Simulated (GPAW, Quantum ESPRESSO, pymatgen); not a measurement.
# PbSe (Clausthalite): is the PBE cell converged?

A determination of PbSe (Clausthalite) (doi:10.1107/S0108270187091509, 1987; from the Crystallography Open Database) has the symmetry Fm-3m by its coordinates and, in the standard setting, a = 6.1213 Å, at 298 K. Of 1 other database entry left by a screen for date, conditions and known doubts (one for each paper, copies merged, outliers from papers on other subjects dropped), 1 agrees within 0.3 % on the edges; its volume differs by +0.1 %. An edge of 6.124 Å at 300 K is reported in pmc:6486597. The calculations give a static lattice, without the thermal and zero-point expansion that the measured cell holds, so a cell somewhat smaller than measured can be the better one. Before PBE is judged against this, how far do numerical settings and the program move its result?

Method: plane-wave DFT, scalar-relativistic, without spin-orbit coupling; levels PBE, program as each step says, in Quantum ESPRESSO 7.5.

### Step 1. The structure

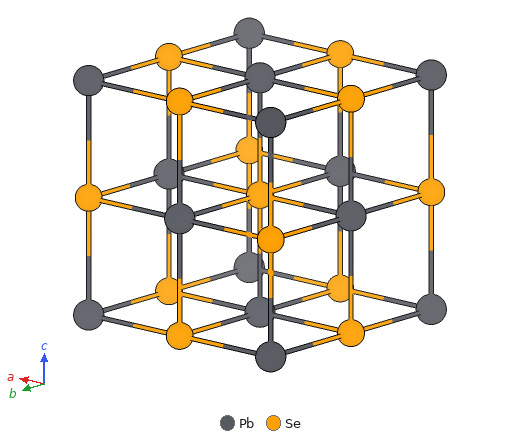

The starting structure, seen from a free direction (lead dark grey, selenium orange). This picture shows the conventional cell, with its axes. Some periodic images of atoms are drawn too.

### Step 2. PBE, the base run (Quantum ESPRESSO, GBRV 1.5 ultrasoft)

PBE is the base level; it sets the cell against which the other runs are read. The cutoff is 544 eV.

Input file pw.in:

```
&control
  calculation = 'vc-relax'
  pseudo_dir = './'
  outdir = './tmp'
  disk_io = 'none'
  tstress = .true.
  tprnfor = .true.
  forc_conv_thr = 3.89e-04
  etot_conv_thr = 1.0e-4
  nstep = 60
/
&system
  ibrav = 0
  nat = 2
  ntyp = 2
  ecutwfc = 40
  ecutrho = 240
  occupations = 'smearing'
  smearing = 'fd'
  degauss = 0.00367
/
&electrons
  conv_thr = 1.0e-08
  mixing_beta = 0.4
  electron_maxstep = 120
/
&ions
/
&cell
  press_conv_thr = 0.15
/
ATOMIC_SPECIES
  Pb 207.200 pb_pbe_v1.uspp.F.UPF
  Se 78.971 se_pbe_v1.uspp.F.UPF
CELL_PARAMETERS angstrom
  0.00000000 3.06065000 3.06065000
  3.06065000 0.00000000 3.06065000
  3.06065000 3.06065000 0.00000000
ATOMIC_POSITIONS crystal
  Pb 0.00000000 0.00000000 0.00000000
  Se 0.50000000 0.50000000 0.50000000
K_POINTS automatic
  8 8 8 0 0 0
```

On the command line:

```sh
> OMP_NUM_THREADS=1 mpirun -n 4 pw.x -nk 4 -in pw.in > pw.x.log
```

The program printed:

```text
Program PWSCF v.7.5 starts

     This program is part of the open-source Quantum ESPRESSO suite
     for quantum simulation of materials; please cite
         "P. Giannozzi et al., J. Phys.:Condens. Matter 21 395502 (2009);
         "P. Giannozzi et al., J. Phys.:Condens. Matter 29 465901 (2017);
         "P. Giannozzi et al., J. Chem. Phys. 152 154105 (2020);
          URL
     in publications or presentations arising from this work. More details at

     Parallel version (MPI & OpenMP), running on       4 processor cores
     Number of MPI processes:                 4
     Threads/MPI process:                     1

     MPI processes distributed on     1 nodes
     280667 MiB available memory on the printing compute node when the environment starts

     Current dimensions of program PWSCF are:
     Max number of different atomic species (ntypx) = 10
     Max number of k-points (npk) =  40000
     Max angular momentum in pseudopotentials (lmaxx) =  4
     Message from routine setup:
     using ibrav=0 with symmetry is DISCOURAGED, use correct ibrav instead

     K-points division:     npool     =       4
     Subspace diagonalization in iterative solution of the eigenvalue problem:
     a serial algorithm will be used

     G-vector sticks info
     --------------------
     sticks:   dense  smooth     PW     G-vecs:    dense   smooth      PW
     Sum        1111     745    223                24309    13323    2229

     Using Slab Decomposition

     bravais-lattice index     =            0
     lattice parameter (alat)  =       8.1795  a.u.
     unit-cell volume          =     386.9614 (a.u.)^3
     number of atoms/cell      =            2
     number of atomic types    =            2
     number of electrons       =        20.00
     number of Kohn-Sham states=           14
     kinetic-energy cutoff     =      40.0000  Ry
     charge density cutoff     =     240.0000  Ry
     scf convergence threshold =      1.0E-08
     mixing beta               =       0.4000
     number of iterations used =            8  plain     mixing
     energy convergence thresh.=      1.0E-04
     force convergence thresh. =      3.9E-04
     press convergence thresh. =      1.5E-01
     Exchange-correlation= SLA  PW   PBE  PBE
                           (   1   4   3   4   0   0   0)
     nstep                     =           60

     celldm(1)=   8.179515  celldm(2)=   0.000000  celldm(3)=   0.000000
     celldm(4)=   0.000000  celldm(5)=   0.000000  celldm(6)=   0.000000

     crystal axes: (cart. coord. in units of alat)
               a(1) = (   0.000000   0.707107   0.707107 )
               a(2) = (   0.707107   0.000000   0.707107 )
               a(3) = (   0.707107   0.707107   0.000000 )

     reciprocal axes: (cart. coord. in units 2 pi/alat)
               b(1) = ( -0.707107  0.707107  0.707107 )
               b(2) = (  0.707107 -0.707107  0.707107 )
               b(3) = (  0.707107  0.707107 -0.707107 )

     PseudoPot. # 1 for Pb read from file:
     ./pb_pbe_v1.uspp.F.UPF
     Pseudo is Ultrasoft + core correction, Zval = 14.0
     Generated by new atomic code, or converted to UPF format
     Using radial grid of  899 points,  6 beta functions with:
                l(1) =   0
                l(2) =   0
                l(3) =   1
                l(4) =   1
                l(5) =   2
                l(6) =   2
     Q(r) pseudized with  6 coefficients,  rinner =    1.000   1.000   1.000
                                                       1.000   1.000

     PseudoPot. # 2 for Se read from file:
     ./se_pbe_v1.uspp.F.UPF
     Pseudo is Ultrasoft + core correction, Zval =  6.0
     Generated by new atomic code, or converted to UPF format
     Using radial grid of  877 points,  6 beta functions with:
                l(1) =   0
                l(2) =   0
                l(3) =   1
                l(4) =   1
[...]
Q(r) pseudized with  8 coefficients,  rinner =    1.300   1.300   1.300
                                                       1.300   1.300

     atomic species   valence    mass     pseudopotential
     Pb               14.00   207.20000     Pb( 1.00)
     Se                6.00    78.97100     Se( 1.00)

     48 Sym. Ops., with inversion, found

   Cartesian axes

     site n.     atom                  positions (alat units)
         1        Pb     tau(   1) = (   0.0000000   0.0000000   0.0000000  )
         2        Se     tau(   2) = (   0.7071068   0.7071068   0.7071068  )

     number of k points=    29  Fermi-Dirac smearing, width (Ry)=  0.0037
     [... k-point list left out ...]

     Dense  grid:    24309 G-vectors     FFT dimensions: (  45,  45,  45)

     Smooth grid:    13323 G-vectors     FFT dimensions: (  36,  36,  36)

     Estimated max dynamical RAM per process >      44.86 MB

     Estimated total dynamical RAM >     161.65 MB

     Check: negative core charge=   -0.000003

     Initial potential from superposition of free atoms

     starting charge      19.9976, renormalised to      20.0000

     negative rho (up, down):  1.543E-02 0.000E+00
     Starting wfcs are   13 randomized atomic wfcs +    1 random wfcs

     total cpu time spent up to now is        1.7 secs

     per-process dynamical memory:    42.3 Mb

[...]
celldm(1)=   8.179515  celldm(2)=   0.000000  celldm(3)=   0.000000
     celldm(4)=   0.000000  celldm(5)=   0.000000  celldm(6)=   0.000000

     crystal axes: (cart. coord. in units of alat)
               a(1) = (   0.000000   0.717672   0.717672 )
               a(2) = (   0.717672  -0.000000   0.717672 )
               a(3) = (   0.717672   0.717672  -0.000000 )

     reciprocal axes: (cart. coord. in units 2 pi/alat)
               b(1) = ( -0.696697  0.696697  0.696697 )
               b(2) = (  0.696697 -0.696697  0.696697 )
               b(3) = (  0.696697  0.696697 -0.696697 )

     PseudoPot. # 1 for Pb read from file:
     ./pb_pbe_v1.uspp.F.UPF
     Pseudo is Ultrasoft + core correction, Zval = 14.0
     Generated by new atomic code, or converted to UPF format
     Using radial grid of  899 points,  6 beta functions with:
[...]
Q(r) pseudized with  6 coefficients,  rinner =    1.000   1.000   1.000
                                                       1.000   1.000

     PseudoPot. # 2 for Se read from file:
     ./se_pbe_v1.uspp.F.UPF
     Pseudo is Ultrasoft + core correction, Zval =  6.0
     Generated by new atomic code, or converted to UPF format
     Using radial grid of  877 points,  6 beta functions with:
[...]
l(2) =   0
                l(3) =   1
                l(4) =   1
                l(5) =   2
                l(6) =   2
     Q(r) pseudized with  8 coefficients,  rinner =    1.300   1.300   1.300
                                                       1.300   1.300

     atomic species   valence    mass     pseudopotential
     Pb               14.00   207.20000     Pb( 1.00)
     Se                6.00    78.97100     Se( 1.00)

     48 Sym. Ops., with inversion, found

   Cartesian axes

     site n.     atom                  positions (alat units)
         1        Pb     tau(   1) = (  -0.0000000   0.0000000  -0.0000000  )
         2        Se     tau(   2) = (   0.7176719   0.7176719   0.7176719  )

     number of k points=    29  Fermi-Dirac smearing, width (Ry)=  0.0037
     [... k-point list left out ...]

     Dense  grid:    25509 G-vectors     FFT dimensions: (  45,  45,  45)

     Smooth grid:    13803 G-vectors     FFT dimensions: (  36,  36,  36)

     Estimated max dynamical RAM per process >      46.88 MB

     Estimated total dynamical RAM >     168.82 MB

     Check: negative core charge=   -0.000003

     Initial potential from superposition of free atoms

     starting charge      19.9976, renormalised to      20.0000

[...]
Starting wfcs are   13 randomized atomic wfcs +    1 random wfcs

[...]
per-process dynamical memory:    43.9 Mb

     Self-consistent Calculation

[...]
c_bands:  2 eigenvalues not converged
     c_bands:  1 eigenvalues not converged
[...]
total energy              =    -207.84266229 Ry
[...]
iteration #  5     ecut=    40.00 Ry     beta= 0.40
     Davidson diagonalization with overlap
     ethr =  4.89E-08,  avg # of iterations =  8.3

[...]
total cpu time spent up to now is       38.2 secs

     total energy              =    -207.84267259 Ry
     estimated scf accuracy    <       0.00000209 Ry

     iteration #  6     ecut=    40.00 Ry     beta= 0.40
     Davidson diagonalization with overlap
     ethr =  1.05E-08,  avg # of iterations =  3.4

[...]
total cpu time spent up to now is       38.9 secs

     total energy              =    -207.84267322 Ry
     estimated scf accuracy    <       0.00000022 Ry

     iteration #  7     ecut=    40.00 Ry     beta= 0.40
     Davidson diagonalization with overlap
     ethr =  1.08E-09,  avg # of iterations =  5.6

     negative rho (up, down):  1.523E-02 0.000E+00

     total cpu time spent up to now is       39.8 secs

     total energy              =    -207.84267337 Ry
     estimated scf accuracy    <          2.7E-09 Ry

     iteration #  8     ecut=    40.00 Ry     beta= 0.40
     Davidson diagonalization with overlap
     ethr =  1.36E-11,  avg # of iterations =  7.1

     negative rho (up, down):  1.523E-02 0.000E+00

     total cpu time spent up to now is       40.9 secs

     total energy              =    -207.84267338 Ry
     estimated scf accuracy    <          2.5E-09 Ry

     iteration #  9     ecut=    40.00 Ry     beta= 0.40
     Davidson diagonalization with overlap
     ethr =  1.24E-11,  avg # of iterations =  2.0

     negative rho (up, down):  1.523E-02 0.000E+00

     total cpu time spent up to now is       41.5 secs

     End of self-consistent calculation
     [... eigenvalues left out ...]
     the Fermi energy is     7.7012 ev

!    total energy              =    -207.84267339 Ry
     estimated scf accuracy    <          4.3E-11 Ry
     smearing contrib. (-TS)   =      -0.00000794 Ry
     internal energy E=F+TS    =    -207.84266545 Ry

     The total energy is F=E-TS. E is the sum of the following terms:
     one-electron contribution =     -42.09215734 Ry
     hartree contribution      =      33.50504016 Ry
     xc contribution           =     -93.06143304 Ry
     ewald contribution        =    -106.19411523 Ry

     convergence has been achieved in   9 iterations

     negative rho (up, down):  1.523E-02 0.000E+00

     Forces acting on atoms (cartesian axes, Ry/au):

     atom    1 type  1   force =    -0.00000000   -0.00000000    0.00000000
     atom    2 type  2   force =     0.00000000    0.00000000   -0.00000000

     Total force =     0.000000     Total SCF correction =     0.000000

     Computing stress (Cartesian axis) and pressure

     negative rho (up, down):  1.523E-02 0.000E+00
          total   stress  (Ry/bohr**3)                   (kbar)     P=       -0.04
  -0.00000027   0.00000000   0.00000000           -0.04        0.00        0.00
   0.00000000  -0.00000027   0.00000000            0.00       -0.04        0.00
   0.00000000   0.00000000  -0.00000027            0.00        0.00       -0.04

     Message from routine punch:
     Nothing written, as per user request (disk_io='none')

     [... timings left out ...]
=------------------------------------------------------------------------------=
   JOB DONE.
=------------------------------------------------------------------------------=
```

It took 43 s on 4 MPI ranks of Arm Neoverse N1, shared host; peak memory 0.33 GiB.

Relaxation path:

```tsv
step	energy less that of the first step (eV)	largest force (eV/Å)	volume (Å³)
1	0.0000	0.0000	57.34
2	-0.0083	0.0000	58.02
3	-0.0144	0.0000	58.76
4	-0.0179	0.0000	59.90
5	-0.0179	0.0000	59.95
6	-0.0183	0.0000	59.95
```

```tsv
conventional cell, symmetrised	before	after	change
a (Å)	6.121	6.213	+1.5 %
b (Å)	6.121	6.213	+1.5 %
c (Å)	6.121	6.213	+1.5 %
volume (Å³/atom)	28.67	29.98	+4.5 %
```

The relaxed structure:

```
Pb Se
1.0
     0.00000    3.10638    3.10638
     3.10638    0.00000    3.10638
     3.10638    3.10638    0.00000
Pb Se
1 1
Direct
  0.00000 0.00000 0.00000
  0.50000 0.50000 0.50000
```

Quantum ESPRESSO ends a cell relaxation with one calculation on a basis chosen anew, whose energy isn't comparable with those of the walk. The program keeps the symmetry of the start, so no distortion to lower symmetry was tested.

Conventional cell: a = 6.2128 Å (+1.49 %); volume 29.975 Å³ an atom.

PBE: volume error +4.5 %.

### Step 3. PBE, k-mesh 4×4×4

This run takes the base input with another k-mesh, to see whether the cell has converged in Brillouin-zone sampling.

Edit pw.in of step 2 so:

```diff
@@ -42,2 +42,2 @@
 K_POINTS automatic
-  8 8 8 0 0 0
+  4 4 4 0 0 0
```

The program printed:

```text
[banner, memory and clock lines left out]
Program PWSCF v.7.5 starts

          URL

     Message from routine setup:
     using ibrav=0 with symmetry is DISCOURAGED, use correct ibrav instead

     G-vector sticks info

     bravais-lattice index     =            0
     lattice parameter (alat)  =       8.1795  a.u.
     unit-cell volume          =     386.9614 (a.u.)^3
     number of atoms/cell      =            2
[...]
Computing stress (Cartesian axis) and pressure

     negative rho (up, down):  1.522E-02 0.000E+00
          total   stress  (Ry/bohr**3)                   (kbar)     P=       -0.05
[...]
-0.00000000  -0.00000031  -0.00000000           -0.00       -0.05       -0.00
  -0.00000000  -0.00000000  -0.00000031           -0.00       -0.00       -0.05

     Message from routine punch:
     Nothing written, as per user request (disk_io='none')

     [... timings left out ...]
[key lines of the parts left out:]
!    total energy              =    -207.84196607 Ry
the Fermi energy is     7.6975 ev
convergence has been achieved in   9 iterations
```

Elapsed: 20 s, on 4 MPI ranks; peak memory 0.32 GiB.

Conventional cell: a = 6.2128 Å (+1.49 %); volume 29.976 Å³ an atom.

PBE, k-mesh 4×4×4: volume error +4.6 %, against +4.5 % for PBE; the edges move by 0.00 % at most.

### Step 4. PBE, cutoff 735 eV

This run takes the base input with another plane-wave cutoff, for wavefunctions and density alike. Stress converges more slowly with the basis than energy does, so cells feel a low cutoff first.

Edit pw.in of step 3 so:

```diff
@@ -15,4 +15,4 @@
   ntyp = 2
-  ecutwfc = 40
-  ecutrho = 240
+  ecutwfc = 54
+  ecutrho = 324
   occupations = 'smearing'
@@ -42,2 +42,2 @@
 K_POINTS automatic
-  4 4 4 0 0 0
+  8 8 8 0 0 0
```

The program printed:

```text
[banner, memory and clock lines left out]
Program PWSCF v.7.5 starts

          URL

     Message from routine setup:
     using ibrav=0 with symmetry is DISCOURAGED, use correct ibrav instead

     G-vector sticks info

     bravais-lattice index     =            0
     lattice parameter (alat)  =       8.1795  a.u.
     unit-cell volume          =     386.9614 (a.u.)^3
     number of atoms/cell      =            2
[...]
Computing stress (Cartesian axis) and pressure

     negative rho (up, down):  1.403E-02 0.000E+00
          total   stress  (Ry/bohr**3)                   (kbar)     P=        0.07
[...]
0.00000000   0.00000046   0.00000000            0.00        0.07        0.00
  -0.00000000   0.00000000   0.00000046           -0.00        0.00        0.07

     Message from routine punch:
     Nothing written, as per user request (disk_io='none')

     [... timings left out ...]
[key lines of the parts left out:]
!    total energy              =    -207.84310747 Ry
the Fermi energy is     7.7003 ev
convergence has been achieved in   9 iterations
```

Elapsed: 57 s, on 4 MPI ranks; peak memory 0.41 GiB.

Conventional cell: a = 6.2129 Å (+1.50 %); volume 29.977 Å³ an atom.

PBE, cutoff 735 eV: volume error +4.6 %, against +4.5 % for PBE; the edges move by 0.00 % at most.

### Step 5. PBE, cutoff 408 eV

This run takes the base input with another plane-wave cutoff, for wavefunctions and density alike. Stress converges more slowly with the basis than energy does, so cells feel a low cutoff first.

Edit pw.in of step 4 so:

```diff
@@ -15,4 +15,4 @@
   ntyp = 2
-  ecutwfc = 54
-  ecutrho = 324
+  ecutwfc = 30
+  ecutrho = 180
   occupations = 'smearing'
```

The program printed:

```text
[banner, memory and clock lines left out]
Program PWSCF v.7.5 starts

          URL

     Message from routine setup:
     using ibrav=0 with symmetry is DISCOURAGED, use correct ibrav instead

     G-vector sticks info

     bravais-lattice index     =            0
     lattice parameter (alat)  =       8.1795  a.u.
     unit-cell volume          =     386.9614 (a.u.)^3
     number of atoms/cell      =            2
[...]
Computing stress (Cartesian axis) and pressure

     negative rho (up, down):  1.730E-02 0.000E+00
          total   stress  (Ry/bohr**3)                   (kbar)     P=       -0.54
[...]
0.00000000  -0.00000364  -0.00000000            0.00       -0.54       -0.00
  -0.00000000  -0.00000000  -0.00000364           -0.00       -0.00       -0.54

     Message from routine punch:
     Nothing written, as per user request (disk_io='none')

     [... timings left out ...]
[key lines of the parts left out:]
!    total energy              =    -207.84219696 Ry
the Fermi energy is     7.6821 ev
convergence has been achieved in  10 iterations
```

The job ended after 25 s (4 MPI ranks; peak memory 0.27 GiB).

Conventional cell: a = 6.2157 Å (+1.54 %); volume 30.018 Å³ an atom.

PBE, cutoff 408 eV: volume error +4.7 %, against +4.5 % for PBE; the edges move by 0.05 % at most.

(Continued in part 2 of 2.)

[Logs are printed without paths, hosts, clocks, repeated set-up lines and the standing remarks that a program may print on its own settings, such as how far it seeks lower states.]

[Hosts, paths, dates, database ids (printed as entryN), source tags and the programs' standing remarks are cut or masked in the printed files.]

[Quantum ESPRESSO's closing line is left out.]
